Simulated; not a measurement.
# Ti₃InC: zone-centre modes as displacements

Ti₃InC, cubic, space group Pm3̄m (No. 221); a = 4.198 Å. Drawn are three of the zone-centre modes. The arrows give direction and relative size of each atom's displacement. Modes computed with PBEsol by linear response (a plane-wave cutoff of 420 eV and 8 × 8 × 8 k-points), at the computed lattice constants.

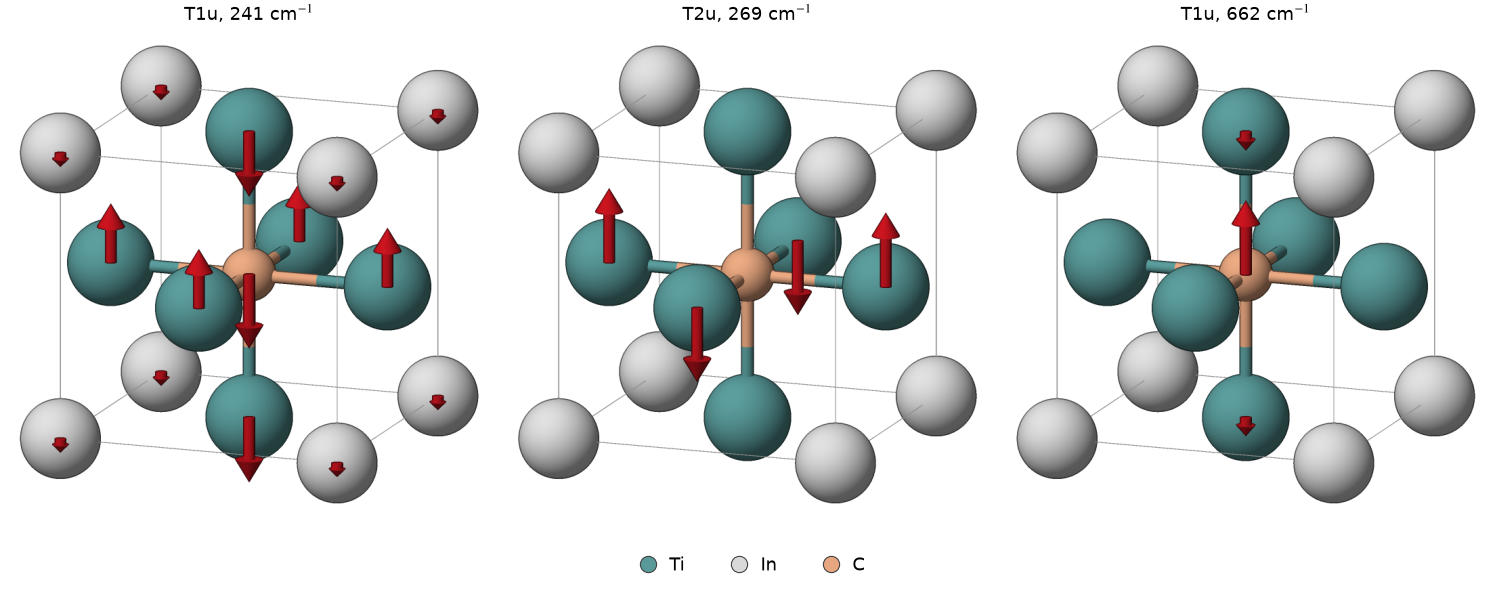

- The T1u mode at 241 cm⁻¹ is threefold, so the motion can also point elsewhere; in it Ti has 86 % of the kinetic energy.
- The T2u mode at 269 cm⁻¹ is threefold, so the motion can also point elsewhere; in it only Ti atoms move.
- The T1u mode at 662 cm⁻¹ is threefold, so the motion can also point elsewhere; in it the In atom stays at rest and the Ti atoms and the C atom move.

Whether Ti₃InC takes this structure at room conditions isn't tested here.

Measured cost: 48 s on 4 threads of Arm Neoverse V1, shared host (DFPT phonons, PBEsol, Ti3InC, 5 atoms, k-mesh 8×8×8, cutoff 420 eV).
